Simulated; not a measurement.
# C3H3FZn: single-point calculation

- system: C3H3FZn, multiplicity 3
- method: UKS B3LYP5/x2c-TZVPPall

Some settings of this run were made unusual or wrong on purpose. The geometry comes from this level: PBE0-D4/def2-TZVP.

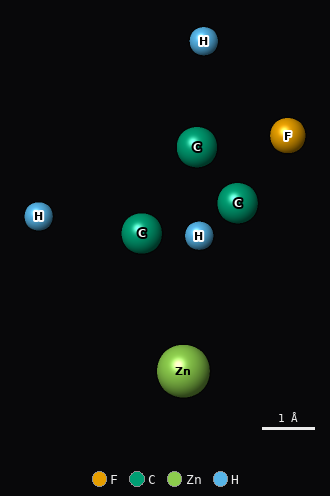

Figure 1. The structure (ball-and-stick view, seen at an oblique angle). Sticks are drawn by distance; a stretched bond gets none, so the picture shows separate pieces.

Outcome

| quantity | value |
| --- | --- |
| outcome | converged |
| total energy | −54718.9105 eV |
| ⟨S²⟩ | 3.625 |
| SCF solution under orbital rotations | stable |
| hardware | 4 threads of Intel Xeon, 15 GiB of memory available, shared host |
| wall time | 45 s (CPU time 2.8 min) |
| peak memory | 1 GiB |

What went wrong

This input holds a deliberate fault: the coordinates are scaled as if typed in the wrong unit. The program still converged; that alone doesn't make its numbers results for the intended system. ⟨S²⟩ is 3.62 against 2.00 for a pure state: the solution is spin-contaminated.

Input file
```yaml
crystal:
  periodic: [false, false, false]
  atoms:
    - {symbol: F, position_ang: [1.520345, 3.563821, 2.936152]}
    - {symbol: C, position_ang: [0.590730, 2.300226, 0.974126]}
    - {symbol: C, position_ang: [0.409136, -0.236867, 0.907562]}
    - {symbol: C, position_ang: [-0.675530, -1.464991, -1.414703]}
    - {symbol: Zn, position_ang: [-0.905352, 2.226181, -2.453521]}
    - {symbol: H, position_ang: [1.036934, -1.380051, 2.508458]}
    - {symbol: H, position_ang: [0.646655, -2.651405, -2.455369]}
    - {symbol: H, position_ang: [-2.448876, -2.465007, -1.108152]}
basis:
  gaussian: {orbitals: x2c-TZVPPall}
magnetization: {spin_polarized: true, initial_magnetization: 2}
hamiltonian: {xc: {name: B3LYP5}, pseudopotentials: {relativity: scalar}}
scf: {lower_state_search: light}
```

Launch command:
```bash
dft run in.yaml --threads 4 --pin off --events-out ev --progress --plain --max-ram 10444MiB
```

Output
```
Functional definition: B3LYP5
  name "B3LYP5"
  cite "Stephens, Devlin, Chabalowski & Frisch, J. Phys. Chem. 98, 11623 (1994) doi:10.1021/j100096a001"
  cite "Becke, Phys. Rev. A 38, 3098 (1988) doi:10.1103/PhysRevA.38.3098"
  cite "Lee, Yang & Parr, Phys. Rev. B 37, 785 (1988) doi:10.1103/PhysRevB.37.785"
  cite "Vosko, Wilk & Nusair, Can. J. Phys. 58, 1200 (1980) doi:10.1139/p80-159"
  parameter a0 = 0.2
  parameter ax = 0.72
  parameter ac = 0.81
  exchange = (1 - a0 - ax)*slater_x + ax*b88_x + a0*exact_x
  correlation = (1 - ac)*vwn5_c + ac*lyp_c
1429 factors; their error is unknown
mean field evaluation 1: about -54704.3581 eV, gradient 4.7e1 eV
mean field evaluation 2: about -54191.1538 eV, gradient 1.9e2 eV
mean field evaluation 4: about -54656.6006 eV, gradient 1.0e2 eV
mean field evaluation 8: about -54706.8135 eV, gradient 3.9e1 eV
mean field evaluation 16: about -54718.7404 eV, gradient 2.7e-1 eV
mean field evaluation 32: about -54698.2091 eV, gradient 5.0e1 eV
mean field evaluation 64: about -54718.8455 eV, gradient 7.5e-3 eV
mean field evaluation 96: about -54717.4337 eV, gradient 7.6e-6 eV
mean field evaluation 128: about -54718.8882 eV, gradient 3.7e-1 eV
mean field evaluation 160: about -54715.3672 eV, gradient 3.3e0 eV
mean field -54718.91014168 eV, -2010.8828578972 hartree, gradient 7.4e-6 eV, S^2 3.624623; 11 other end points of the search recorded, 0 dependent functions left out
reference -54718.91046586 eV, -2010.8828698107 hartree; 31, 29 occupied and 199, 201 virtual orbitals, 1429 factors
Total energy: -54718.91046586 eV, -2010.8828698107 hartree
Relativity: scalar
```
